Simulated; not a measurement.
## Angle-resolved view of bilayer H-MoS2

How far below the vacuum do the levels of bilayer H-MoS2 lie, and where along the normal do they sit?

From the literature, measured:
- Band energy, splitting of the two upper valence bands at Gamma (interlayer coupling of S pz): 720 meV (static ARPES, 80 eV photons; epitaxial bilayer on Ag(111); 70 K; Bilayer supported on metallic Ag(111), not freestanding). “Momentum-resolved linear dichroism in bilayer MoS2”, 2019, arxiv:1910.01848.
- Spin–orbit splitting, valence band splitting at K from A-B exciton separation: 0.15 eV (photoluminescence; CVD monolayers stacked into twisted bilayers on SiO2/Si; difference of A and B exciton PL peaks, not a direct band splitting; includes exciton binding differences). “Precise control of the interlayer twist angle in large scale MoS2 homostructures”, 2020, pmc:7195481.
- Band energy, valence band maximum at Gamma relative to Fermi level, bilayer: -1.25 eV (ARPES; CVD bilayer flake transferred onto epitaxial graphene on SiC; 300 K; Referenced to the Fermi level, so depends on doping and band alignment with the graphene/SiC substrate). “Large area molybdenum disulphide- epitaxial graphene vertical Van der Waals heterostructures”, 2016, pmc:4894673.

Calculated with an electronic-structure code; DFT, PBEsol, plane-wave PAW, default files, scalar-relativistic, in the first sound run; inputs show where later runs differ.

The database entry behind the starting cell differs from later determinations by our own check (about 0.3 % long), so it need not match the best structure at ambient conditions.

**1. Starting point**

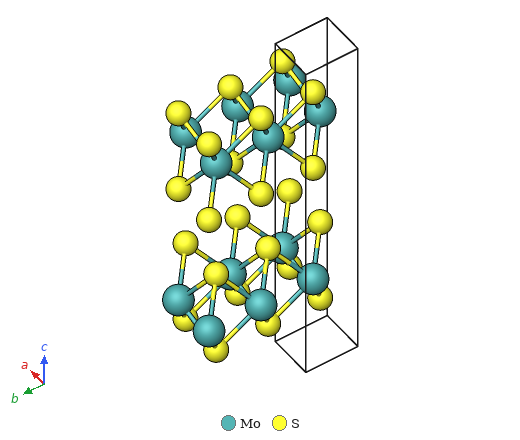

The cell as given, from a free direction (molybdenum teal, sulfur yellow). 2×3×1 cells are drawn.

**2. The crystal that the slab is cut from**

The crystal itself, as given and without relaxation, is the reference for what the surface changes.

input.yaml

```yaml
crystal:
  lattice:
    - [3.169, 0.0, 0.0]
    - [-1.5845, 2.7444345046, 0.0]
    - [0.0, 0.0, 12.324]
  atoms:
    - { symbol: Mo, position: [0.6666666667, 0.3333333333, 0.75] }
    - { symbol: Mo, position: [0.3333333333, 0.6666666667, 0.25] }
    - { symbol: S, position: [0.6666666667, 0.3333333333, 0.377] }
    - { symbol: S, position: [0.3333333333, 0.6666666667, 0.877] }
    - { symbol: S, position: [0.6666666667, 0.3333333333, 0.123] }
    - { symbol: S, position: [0.3333333333, 0.6666666667, 0.623] }
kpoints:
  mp_grid: { grid: [12, 12, 4] }
scf:
  occupations: { method: fermi_dirac, width: 0.02 }
  n_extra_bands: 12
hamiltonian:
  xc: pbesol
  pseudopotentials: { kind: paw }
output:
  forces: true
  stress: true
  efg: { contact_densities: true }
  dos:
    projected: true
    de: 0.05
    e_range: [-30, 12]
    nscf_kmesh: { grid: [18, 18, 4] }
```

Run with:

```console
$ dft run input.yaml --threads 4 --pin off --max-ram 10240MiB --backend cpu --events-out ev --progress --plain --runs-dir out
```

Numbers of over 12 decimals in the logs are rounded to 6 here.

The program printed:

```text
scf.n_extra_bands = 12 over 26 filled bands (N_el = 52.0): the run solves 38 bands
Mo: output.efg is read without spin–orbit coupling, which moves field gradients at and beside such atoms by some per cent and up to a factor of two; PAW files take it under magnetization.noncollinear and magnetization.spin_orbit
Engine: dft, x86_64-unknown-linux-gnu
Pseudopotentials: kind: paw
Pseudopotential: Mo, paw, valence charge 14, recommended cutoff 420 eV (normal), Mo.paw
Pseudopotential: S, paw, valence charge 6, recommended cutoff 420 eV (normal), S.paw
Functional definition: PBEsol
  exchange = pbesol_x
  correlation = pbesol_c
Crystal: 6 atoms, lattice volume = 107.183 Å³
Basis set: ecut = 420 eV, 2081 PW (Γ), exchange–correlation on 48×48×180 points (8 copies of the dense FFT grid, shifted against one another)
Bands: 38, of which v1, the nominal top of the filled ones, is band 26 counted from 1 (25 counted from 0)
Symmetry: 24 space group operations
Space group: P63/mmc (ITA 194), of the structure as read, at distance tolerance 4.8e-5 Å
k-points: 57 of 576
Non-local potential: Mo, projectors of the file, l = 0: 3, l = 1: 2, l = 2: 2, l = 3: 1
Non-local potential: S, projectors of the file, l = 0: 2, l = 1: 2, l = 2: 2
PAW form: soft (Blöchl's): semilocal exchange-correlation on the pseudo side does not see the compensation charge
PAW frozen core: Mo, regenerated for the run's functional, and the local potential with it (the file was generated under x = pbe(κ = 0.804, μ = 0.219515), c = pbe(β = 0.066725))
PAW frozen core: S, regenerated for the run's functional, and the local potential with it (the file was generated under x = pbe(κ = 0.804, μ = 0.219515), c = pbe(β = 0.066725))
PAW one-centre angular grid: Mo, 590 points (default); XC on 64 Gauss nodes
PAW one-centre angular grid: S, 110 points (default); XC on 64 Gauss nodes
Initial density: superposition of atomic densities (neutral atoms: chi_scale 0, normalization atom), corrected by the library's trained network
Initial wavefunctions: pseudopotential atomic-orbital guess
Functional: x = pbesol(κ = 0.804, μ = 0.123457), c = pbesol(β = 0.046)
SCF iter   1: F=—  HF=-13340.309763 eV  |F-HF|=—  |Δ(HF+E_count)|=         —  Δρ=6.60e-3  dr2=3.14e-2  ethr=1.77e-3  ⟨swp⟩=6.6  Hψ=9735  notcnv=0  defer=16
preconditioner: auto → Resta (q_TF=auto, 2.418 Å⁻¹)  ε∞=5.9  [insulator: Δε(μ)=0.840 eV  Ē_g=9.737 eV  σ=0.020 eV  W_gap=1.00  n_scr=26 (ndim 8)  ℏωp=21.5 eV  f_vac=0.016  D(μ)=0.00/eV (n_scr^D=0)  ε∞_Penn≈5.9]
SCF iter   2: F=—  HF=-13340.312262 eV  |F-HF|=—  |Δ(HF+E_count)|=   2.50e-3  Δρ=3.58e-3  dr2=7.09e-3  ethr=6.04e-5  ⟨swp⟩=2.7  Hψ=4045  notcnv=0  defer=228
SCF iter   3: F=—  HF=-13340.313682 eV  |F-HF|=—  |Δ(HF+E_count)|=   1.42e-3  Δρ=1.74e-3  dr2=1.96e-3  ethr=1.36e-5  ⟨swp⟩=3.0  Hψ=3723  notcnv=0  defer=228
SCF iter   4: F=—  HF=-13340.314130 eV  |F-HF|=—  |Δ(HF+E_count)|=   4.49e-4  Δρ=1.88e-4  dr2=8.74e-5  ethr=3.77e-6  ⟨swp⟩=2.1  Hψ=2849  notcnv=0  defer=228
SCF iter   5: F=—  HF=-13340.314179 eV  |F-HF|=—  |Δ(HF+E_count)|=   4.88e-5  Δρ=5.20e-5  dr2=3.21e-6  ethr=1.68e-7  ⟨swp⟩=2.0  Hψ=2686  notcnv=0  defer=228
SCF iter   6: F=—  HF=-13340.314182 eV  |F-HF|=—  |Δ(HF+E_count)|=   2.86e-6  Δρ=1.49e-5  dr2=3.84e-7  ethr=6.17e-9  ⟨swp⟩=2.0  Hψ=2829  notcnv=0  defer=228
SCF iter   7: F=-13340.314183 eV  HF=-13340.314183 eV  |F-HF|=9.45e-9  |Δ(HF+E_count)|=   4.76e-7  Δρ=3.46e-6  dr2=1.86e-8  ethr=1.92e-10  ⟨swp⟩=10.4  Hψ=9547  notcnv=0
SCF 1 converged in 7 iterations: F = -13340.314183 eV  dr2 = 1.86e-8
  greatest PAW one-centre occupation: 0.999 electrons in one spin orbital (limit 2), on the Mo atom at site 1 (counted from 0), in its partial waves of l = 0
NSCF: frozen V_eff on 111 k-points
SCF converged after 7 iterations
Free energy (F): -13340.314183 eV
Harris-Foulkes:  -13340.314183 eV  (|F-HF|=9.45e-9)
Internal energy: -13340.314183 eV  (E = F + TS)
E sigma→0 (E₀):  -13340.314183 eV
Fermi energy:    11.218712 eV
--- Per-component energies (eV) ---
  E_band       = -316.092047
  E_kinetic    = 1309.841005
  E_local      = -3925.035838  (includes V_loc(G=0)·N_el)
  E_nonlocal   = 402.655186
  E_hartree    = 1506.785998
  E_xc         = -750.418089
  E_vxc        = -807.937725  (∫ρ·V_xc dr)
  E_paw        = -8623.592467  (= ΣΔE_a)
  E_vpaw       = -309.192246  (= ΣTr[D̂ρ^β])
  E_aug_tail   = 0.000074  (compensation charges beyond the density's cutoff)
  E_ewald      = -3261.216446
  E_core_change = 0.666396  (= ΣΔE_core)
  E_smearing   = -0.000000  (= −TS)
  E_closure    = -0.000000  (closes the sum)
  Σ components = -13340.314183   (vs F -13340.314183, Δ=0.00e0)
--- Forces (eV/Å), atoms counted from 1 ---
  atom   1  Mo    -0.00000000     0.00000000     0.00000000
  atom   2  Mo    -0.00000000    -0.00000000     0.00000000
  atom   3  S      0.00000000    -0.00000000    -0.31273605
  atom   4  S     -0.00000000     0.00000000    -0.31273605
  atom   5  S      0.00000000    -0.00000000     0.31273605
  atom   6  S      0.00000000     0.00000000     0.31273605
  max |Σ_I F_I| component: 1.62e-17 eV/Å
--- Stress (GPa, compression-positive) ---
       -3.272392       0.000000       0.000000
        0.000000      -3.272392      -0.000000
       -0.000000      -0.000000      -2.354167
  P = ⅓ Tr σ = -2.9663 GPa (-29.663 kbar)
--- PAW observables at the nuclei: V_zz in 10²¹ V/m², potentials from the cell's mean, atoms counted from 1 ---
  atom   1  Mo V_zz =    -7.493615   η = 0.0000   by run symmetry: allowed
            electrostatic potential = -6351.057026 V   contact ρ = 594304.775301 e/Å³
  atom   2  Mo V_zz =    -7.493615   η = 0.0000   by run symmetry: allowed
            electrostatic potential = -6351.057026 V   contact ρ = 594304.775301 e/Å³
  atom   3  S  V_zz =    -5.252010   η = 0.0000   by run symmetry: allowed
            electrostatic potential = -1636.463442 V   contact ρ = 19704.384846 e/Å³
  atom   4  S  V_zz =    -5.252010   η = 0.0000   by run symmetry: allowed
            electrostatic potential = -1636.463442 V   contact ρ = 19704.384846 e/Å³
  atom   5  S  V_zz =    -5.252010   η = 0.0000   by run symmetry: allowed
            electrostatic potential = -1636.463442 V   contact ρ = 19704.384846 e/Å³
  atom   6  S  V_zz =    -5.252010   η = 0.0000   by run symmetry: allowed
            electrostatic potential = -1636.463442 V   contact ρ = 19704.384846 e/Å³
--- Band table (eV; the first three rows and the last of 57) ---
  k-point 0: bands = [... 22 lower, 8.6791, 9.6287, 9.6422, 10.8153, 12.9068, 12.9068, 12.9344, 12.9344, ... 8 higher]
  k-point 1: bands = [... 22 lower, 8.6722, 8.9565, 10.1771, 10.7510, 12.9075, 12.9075, 12.9246, 12.9246, ... 8 higher]
  k-point 2: bands = [... 22 lower, 8.6557, 8.6557, 10.5463, 10.5463, 12.9123, 12.9123, 12.9123, 12.9123, ... 8 higher]
  k-point 56: bands = [... 22 lower, 7.9498, 7.9498, 10.0995, 10.0995, 11.8487, 11.8487, 13.0669, 13.0669, ... 8 higher]
```

Run time: 6.2 s. Hardware: 4 threads of Intel Xeon Platinum 8488C (Sapphire Rapids), shared host; peak memory 0.62 GiB.

Numbers from this step:

```
free energy                                    : -13340.3142 eV
Fermi energy                                   : 11.22 eV
symmetry operations                            : 24
pressure                                       : -2.966 GPa
gap on the k-mesh                              : 0.8415 eV
zero of energy                                 : valence-band maximum
share of occupied states in no projected shell : 0.0109 of the occupied states in the window
```

This run's widths, added to any smearing of the DOS itself: Gaussian 0.15 eV, Lorentzian 0.05 eV plus 0.05 an eV of depth. Table of intensity by binding energy, zero at the valence-band maximum; values in % of the maximum within 13 eV:

```
binding energy (eV)  21.2 eV  40.8 eV  100 eV  1486.7 eV  5950 eV
                  0     2.47     2.41    2.15       2.47    0.966
                  2     43.6     34.5    78.4       45.7     16.3
                  4     60.3     54.6    72.6       61.3     23.5
                  6     53.0     47.4    65.5       53.0     19.8
                  8     1.31     1.36    2.22       2.09     1.28
                 10    0.409    0.937    1.96       2.50     2.27
                 12        -     5.97    13.8       20.0     19.8
                 14        -     6.73    22.0       30.4     32.7
                 16        -    0.719    2.06       2.84     2.98
```

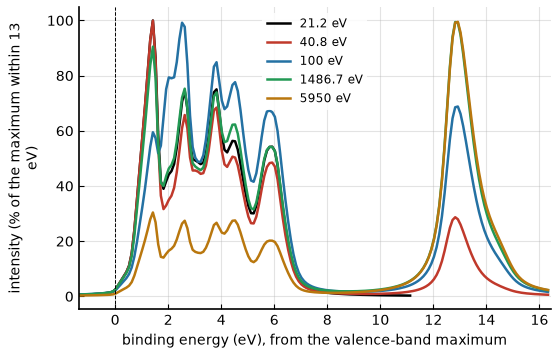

Intensity, plotted against binding energy.

The spectra weight each projected shell by its atomic cross section (Dirac–Hartree–Slater) and angular factor, for linear light with the analyser at 54.7° from the polarisation. Broadening, on top of any smearing of the DOS itself: a Gaussian of 0.15 eV and a Lorentzian of 0.05 eV plus 0.05 times the binding energy (full widths), Fermi edge at 300 K. Curves are cut 10 eV under the photon energy, above any shell that the free atom's threshold puts out of reach, or at the lower edge of the window: 11.2 eV at 21.2 eV, 16.4 eV at 40.8 eV, 16.4 eV at 100 eV, 16.4 eV at 1486.7 eV and 16.4 eV at 5950 eV. Dipole terms alone, which is rough above 3 keV; no background, satellites or final-state effects.

How the area divides among the shells (%):

```
shell  21.2 eV  40.8 eV  100 eV  1486.7 eV  5950 eV
Mo 5s      0.0      0.1     0.5        1.1      4.0
Mo 4d     72.6     81.0     6.8       43.2     21.9
 S 3s      0.0      7.3    25.4       34.1     62.4
 S 3p     27.3     11.5    67.3       21.4     11.2
```

Cross sections used, in Mb an electron:

```
shell  21.2 eV  40.8 eV  100 eV  1486.7 eV  5950 eV
Mo 5s    0.022    0.027   0.014     2.2e-4   1.5e-5
Mo 4d      5.0      1.6   0.021     8.4e-4   8.0e-6
 S 3s        -     0.21    0.12     9.8e-4   3.4e-5
 S 3p      1.1     0.14    0.13     2.5e-4   2.5e-6
```

[end of part 1 of 3]

[Logs are printed without paths, hosts, clocks, repeated set-up lines and the standing remarks that a program may print on its own settings, such as how far it seeks lower states.]

[Hosts, paths, dates, database ids (printed as entryN), source tags and the programs' standing remarks are cut or masked in the printed files.]

[Maps of the electrostatic potential energy from the program leave out the sawtooth potential of an applied field or a dipole correction, so their vacuum need not be flat; work functions include it.]
